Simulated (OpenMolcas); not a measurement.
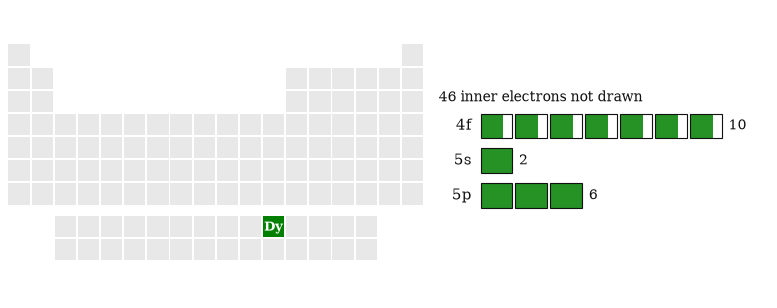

Left, the place of dysprosium in the periodic table; right, the outer shells of the leading configuration of the lowest level: a box for each of the 2l + 1 orbitals, shaded by the share of the shell that is filled, with the electron count at the right.

## Dy²⁺: multiconfigurational calculation (part 1 of 2)

System: Dy²⁺, among 8 point charges of −1 e at 2.91 Å, cube (Oh), whose field is part of the energies.
Method: state-averaged CASSCF, active space 10 electrons in the shell 4f, basis ANO-RCC-VTZP, DKH2 scalar Hamiltonian, spin-orbit coupling by RASSI with atomic mean-field integrals (OpenMolcas).

## Input
```
&GATEWAY
Coord
1

Dy 0.0 0.0 0.0
Basis=ANO-RCC-VTZP
Group=XYZ
NoMove
AngMom=0.0 0.0 0.0
AMFI
XField
4 Angstrom 0
1.680089 1.680089 1.680089 -1.000000
1.680089 1.680089 -1.680089 -1.000000
1.680089 -1.680089 1.680089 -1.000000
1.680089 -1.680089 -1.680089 -1.000000
&SEWARD
&RASSCF
FileOrb=start.orb
Symmetry=1
Spin=5
nActEl=10 0 0
Inactive=15 12
Ras2=0 7
CIRoot=35 35 1
SDav=35
CIMx=300
Iter=120 100
PrWF=0.3
OrbListing=Nothing
MaxOrb=0
>>> COPY $Project.JobIph JOB001
&RASSCF
FileOrb=start.orb
Symmetry=1
Spin=3
nActEl=10 0 0
Inactive=15 12
Ras2=0 7
CIRoot=162 162 1
SDav=210
CIMx=300
Iter=120 100
PrWF=0.3
OrbListing=Nothing
MaxOrb=0
CIOnly
>>> COPY $Project.JobIph JOB002
&RASSCF
FileOrb=start.orb
Symmetry=1
Spin=1
nActEl=10 0 0
Inactive=15 12
Ras2=0 7
CIRoot=162 162 1
SDav=196
CIMx=300
Iter=120 100
PrWF=0.3
OrbListing=Nothing
MaxOrb=0
CIOnly
>>> COPY $Project.JobIph JOB003
&RASSI
NrOfJobIphs=3 32 106 31
1 2 3 4 5 6 7 8 9 10 11 12 13 14 15 16 17 18 19 20 21 22 23 24 25 26 27
28 29 30 31 32
1 2 3 4 5 6 7 8 9 10 11 12 13 14 15 16 17 18 19 20 21 22 23 24 25 26 27
28 29 30 31 32 33 34 35 36 37 38 39 40 41 42 43 44 45 46 47 48 49 50 51
52 53 54 55 56 57 58 59 60 61 62 63 64 65 66 67 68 69 70 71 72 73 74 75
76 77 78 79 80 81 82 83 84 85 86 87 88 89 90 91 92 93 94 95 96 97 98 99
100 101 102 103 104 105 106
1 2 3 4 5 6 7 8 9 10 11 12 13 14 15 16 17 18 19 20 21 22 23 24 25 26 27
28 29 30 31
IphNames
JOB001
JOB002
JOB003
EJob
SpinOrbit
DIPRint=1.0
SOCoupling=1000.0
Subsets=2
Property=9
'ANGMOM' 1 'ANGMOM' 2 'ANGMOM' 3 'MLTPL  1' 1 'MLTPL  1' 2 'MLTPL  1' 3
'AMFI' 1 'AMFI' 2 'AMFI' 3
SOProperty=3
'ANGMOM' 1 'ANGMOM' 2 'ANGMOM' 3
```

The file start.orb holds starting orbitals from an earlier step. A driver script formed the levels outside the program, from RASSI's spin-orbit matrix and the active-space energies, averaged over the components of each term or state.

Launched with:
```bash
OMP_NUM_THREADS=1 MOLCAS_MEM=2252 MOLCAS_PROJECT=a pymolcas a.inp > a.log  # once for each step of the input, in one work folder
```

## Log (extracts)
```
--- SEWARD ---
Basis set label: DY.ANO-RCC...8S7P5D3F2G1H.

      Electronic valence basis set:
      ------------------
      Associated Effective Charge  66.000000 au
      Associated Actual Charge     66.000000 au
      Nuclear Model: Point charge

      Shell  nPrim  nBasis  Cartesian Spherical Contaminant
         s      25       8        X
         p      22       7        X
         d      15       5                 X
         f      11       3                 X
         g       4       2                 X
         h       2       1                 X
                  Relativistic Douglas-Kroll-Hess integrals:
                    - DKH order of Hamiltonian: 2
                    - DKH order of Properties : 0
                  Atomic mean-field integrals
--- RASSCF ---
Wave function specifications:
      -----------------------------

      Number of closed shell electrons          54
      Number of electrons in active shells      10
      Max number of holes in RAS1 space          0
      Max nr of electrons in RAS3 space          0
      Number of inactive orbitals               27
      Number of active orbitals                  7
      Number of secondary orbitals              70
      Spin quantum number                      2.0
      State symmetry                             1
Orbital specifications:
      -----------------------

      Symmetry species                           1   2
                                                ag  au
      Frozen orbitals                            0   0
      Inactive orbitals                         15  12
      Active orbitals                            0   7
      RAS1 orbitals                              0   0
      RAS2 orbitals                              0   7
      RAS3 orbitals                              0   0
      Secondary orbitals                        36  34
      Deleted orbitals                           0   0
      Number of basis functions                 51  53
      Number of CSFs                            35
      Number of root(s) required                35
      Iter CI   SX   CI       RASSCF       Energy    max ROT     max BLB   max BLB  Level Ln srch  Step   QN
          iter iter root      energy       change     param      element    value   shift minimum  type update
 Nr of preliminary CI iterations:   1
      Total energies have been shifted. Add               -12000.00 au
        1   1   15    0  -148.59185919    0.00E+00  -3.93E-02   16  32 2 -1.10E-01*  0.00   0.00    SX    NO
        2   1   13    0  -148.57952552    1.23E-02* -4.81E-02   14  30 2  1.60E-01*  0.00   0.00    SX    NO
        3   1   14    0  -148.55427358    2.53E-02* -6.52E-02   16  32 2 -2.14E-01*  0.10   0.00    SX    NO
        4   1   12    0  -148.50925629    4.50E-02* -7.98E-02   16  32 2  3.01E-01*  0.00   0.00    SX    NO
        5   1   14    0  -148.46045650    4.88E-02* -4.68E-02   16  32 2 -3.48E-01*  0.23   0.44    SX   YES
        6   1   12    0  -148.60782149   -1.47E-01* -5.48E-03   16  32 2  3.08E-02*  0.00   0.92    QN   YES
        7   1   12    0  -148.60894027   -1.12E-03* -1.22E-03   16  32 2 -7.58E-03*  0.00   0.82    QN   YES
        8   1   10    0  -148.60901889   -7.86E-05* -1.44E-04    9  28 2  6.30E-04*  0.00   0.97    QN   YES
        9   1    8    0  -148.60901961   -7.15E-07*  2.48E-05    7  26 2 -7.88E-05   0.00   0.95    QN   YES
       10   1    6    0  -148.60901963   -1.78E-08* -5.69E-06   15  17 1  1.19E-05   0.00   1.05    QN   YES
       11   1    5    0  -148.60901963   -2.76E-10   1.49E-06    9  18 1  2.33E-06   0.00   0.92    QN   YES
      Convergence after 11 iterations
       12   1    5    0  -148.60901963   -3.64E-11   1.49E-06   12  22 2  1.80E-07   0.00   0.92    QN   YES
      Natural orbitals and occupation numbers for root  1
      sym 2:   1.497228   1.204910   1.434469   1.497228   1.434469   1.434469   1.497228
      Natural orbitals and occupation numbers for root  2
      sym 2:   1.779130   1.702557   1.567955   1.212419   1.288731   1.022843   1.426364
      Natural orbitals and occupation numbers for root  3
      sym 2:   1.350611   1.538178   1.052116   1.809806   1.636758   1.428755   1.183776
::    RASSCF root number  1 Total energy: -12148.68368241
::    RASSCF root number  2 Total energy: -12148.68362748
::    RASSCF root number  3 Total energy: -12148.68362748
::    RASSCF root number  4 Total energy: -12148.68362748
::    RASSCF root number  5 Total energy: -12148.68358079
::    RASSCF root number  6 Total energy: -12148.68358079
::    RASSCF root number  7 Total energy: -12148.68358079
::    RASSCF root number  8 Total energy: -12148.68354937
::    RASSCF root number  9 Total energy: -12148.68325142
::    RASSCF root number 10 Total energy: -12148.68325142
::    RASSCF root number 11 Total energy: -12148.68325142
::    RASSCF root number 12 Total energy: -12148.68323972
::    RASSCF root number 13 Total energy: -12148.68323972
::    RASSCF root number 14 Total energy: -12148.60936596
::    RASSCF root number 15 Total energy: -12148.60902869
::    RASSCF root number 16 Total energy: -12148.60902869
::    RASSCF root number 17 Total energy: -12148.60902869
::    RASSCF root number 18 Total energy: -12148.60902368
::    RASSCF root number 19 Total energy: -12148.60889912
::    RASSCF root number 20 Total energy: -12148.60889912
::    RASSCF root number 21 Total energy: -12148.60889912
::    RASSCF root number 22 Total energy: -12148.56682421
::    RASSCF root number 23 Total energy: -12148.56671765
::    RASSCF root number 24 Total energy: -12148.56671765
::    RASSCF root number 25 Total energy: -12148.56671765
::    RASSCF root number 26 Total energy: -12148.56664324
::    RASSCF root number 27 Total energy: -12148.56664324
::    RASSCF root number 28 Total energy: -12148.56600493
::    RASSCF root number 29 Total energy: -12148.56600493
::    RASSCF root number 30 Total energy: -12148.56600493
--- RASSCF ---
Wave function specifications:
      -----------------------------

      Number of closed shell electrons          54
      Number of electrons in active shells      10
      Max number of holes in RAS1 space          0
      Max nr of electrons in RAS3 space          0
      Number of inactive orbitals               27
      Number of active orbitals                  7
      Number of secondary orbitals              70
      Spin quantum number                      1.0
      State symmetry                             1
Orbital specifications:
      -----------------------

      Symmetry species                           1   2
                                                ag  au
      Frozen orbitals                            0   0
      Inactive orbitals                         15  12
      Active orbitals                            0   7
      RAS1 orbitals                              0   0
      RAS2 orbitals                              0   7
      RAS3 orbitals                              0   0
      Secondary orbitals                        36  34
      Deleted orbitals                           0   0
      Number of basis functions                 51  53
      Number of CSFs                           210
      Number of root(s) required               162
      Iter CI   SX   CI       RASSCF       Energy    max ROT     max BLB   max BLB  Level Ln srch  Step   QN
          iter iter root      energy       change     param      element    value   shift minimum  type update
 Nr of preliminary CI iterations:   1
        1   1    0    0-12148.50830213    0.00E+00   0.00E+00   17  33 2 -9.06E-03*  0.00   0.00    SX    NO
      Natural orbitals and occupation numbers for root  1
      sym 2:   1.446079   1.419886   1.440415   1.404016   1.437941   1.412953   1.438709
      Natural orbitals and occupation numbers for root  2
      sym 2:   1.440564   1.445777   1.420126   1.438415   1.413218   1.437713   1.404186
      Natural orbitals and occupation numbers for root  3
      sym 2:   1.403838   1.437045   1.443809   1.417263   1.436636   1.420755   1.440654
::    RASSCF root number  1 Total energy: -12148.59526924
::    RASSCF root number  2 Total energy: -12148.59526924
::    RASSCF root number  3 Total energy: -12148.59526924
::    RASSCF root number  4 Total energy: -12148.59525953
::    RASSCF root number  5 Total energy: -12148.59525953
::    RASSCF root number  6 Total energy: -12148.59525262
::    RASSCF root number  7 Total energy: -12148.59525262
::    RASSCF root number  8 Total energy: -12148.59525262
::    RASSCF root number  9 Total energy: -12148.59519243
::    RASSCF root number 10 Total energy: -12148.59518185
::    RASSCF root number 11 Total energy: -12148.59518185
::    RASSCF root number 12 Total energy: -12148.59518185
::    RASSCF root number 13 Total energy: -12148.59517340
::    RASSCF root number 14 Total energy: -12148.59517340
::    RASSCF root number 15 Total energy: -12148.59517340
::    RASSCF root number 16 Total energy: -12148.57071974
::    RASSCF root number 17 Total energy: -12148.57071974
::    RASSCF root number 18 Total energy: -12148.57071974
::    RASSCF root number 19 Total energy: -12148.57067960
::    RASSCF root number 20 Total energy: -12148.57067960
::    RASSCF root number 21 Total energy: -12148.57053966
::    RASSCF root number 22 Total energy: -12148.57053966
::    RASSCF root number 23 Total energy: -12148.57053966
::    RASSCF root number 24 Total energy: -12148.57040361
::    RASSCF root number 25 Total energy: -12148.57040361
::    RASSCF root number 26 Total energy: -12148.57040361
::    RASSCF root number 27 Total energy: -12148.56119160
::    RASSCF root number 28 Total energy: -12148.56119160
::    RASSCF root number 29 Total energy: -12148.56113725
::    RASSCF root number 30 Total energy: -12148.56113725
--- RASSCF ---
Wave function specifications:
      -----------------------------

      Number of closed shell electrons          54
      Number of electrons in active shells      10
      Max number of holes in RAS1 space          0
      Max nr of electrons in RAS3 space          0
      Number of inactive orbitals               27
      Number of active orbitals                  7
      Number of secondary orbitals              70
      Spin quantum number                      0.0
      State symmetry                             1
Orbital specifications:
      -----------------------

      Symmetry species                           1   2
                                                ag  au
      Frozen orbitals                            0   0
      Inactive orbitals                         15  12
      Active orbitals                            0   7
      RAS1 orbitals                              0   0
      RAS2 orbitals                              0   7
      RAS3 orbitals                              0   0
      Secondary orbitals                        36  34
      Deleted orbitals                           0   0
      Number of basis functions                 51  53
      Number of CSFs                           196
      Number of root(s) required               162
      Iter CI   SX   CI       RASSCF       Energy    max ROT     max BLB   max BLB  Level Ln srch  Step   QN
          iter iter root      energy       change     param      element    value   shift minimum  type update
 Nr of preliminary CI iterations:   1
        1   1    0    0-12148.43349861    0.00E+00   0.00E+00   17  33 2 -1.59E-02*  0.00   0.00    SX    NO
      Natural orbitals and occupation numbers for root  1
      sym 2:   1.100096   1.625487   1.798577   1.280792   1.589258   1.307604   1.298185
      Natural orbitals and occupation numbers for root  2
      sym 2:   1.100189   1.646080   1.789036   1.277076   1.580453   1.296358   1.310809
      Natural orbitals and occupation numbers for root  3
      sym 2:   1.100450   1.760843   1.617318   1.330202   1.648774   1.273822   1.268590
::    RASSCF root number  1 Total energy: -12148.54131178
::    RASSCF root number  2 Total energy: -12148.54131178
::    RASSCF root number  3 Total energy: -12148.54131178
::    RASSCF root number  4 Total energy: -12148.54130646
::    RASSCF root number  5 Total energy: -12148.54129600
::    RASSCF root number  6 Total energy: -12148.54129600
::    RASSCF root number  7 Total energy: -12148.54129600
::    RASSCF root number  8 Total energy: -12148.54128686
::    RASSCF root number  9 Total energy: -12148.54128686
::    RASSCF root number 10 Total energy: -12148.54115081
::    RASSCF root number 11 Total energy: -12148.54115081
::    RASSCF root number 12 Total energy: -12148.54115081
::    RASSCF root number 13 Total energy: -12148.54113732
::    RASSCF root number 14 Total energy: -12148.54113732
::    RASSCF root number 15 Total energy: -12148.54113732
::    RASSCF root number 16 Total energy: -12148.54113605
::    RASSCF root number 17 Total energy: -12148.54113605
::    RASSCF root number 18 Total energy: -12148.52531318
::    RASSCF root number 19 Total energy: -12148.52531318
::    RASSCF root number 20 Total energy: -12148.52492851
::    RASSCF root number 21 Total energy: -12148.52492851
::    RASSCF root number 22 Total energy: -12148.52492851
::    RASSCF root number 23 Total energy: -12148.51303690
::    RASSCF root number 24 Total energy: -12148.51303690
::    RASSCF root number 25 Total energy: -12148.51303690
::    RASSCF root number 26 Total energy: -12148.51258965
::    RASSCF root number 27 Total energy: -12148.51258965
::    RASSCF root number 28 Total energy: -12148.51249326
::    RASSCF root number 29 Total energy: -12148.51249326
::    RASSCF root number 30 Total energy: -12148.51249326
```

(Continued in part 2.) Outcome of the run: converged.

Cost: the OpenMolcas run behind this took 76 s of wall time on one thread (processor not recorded).
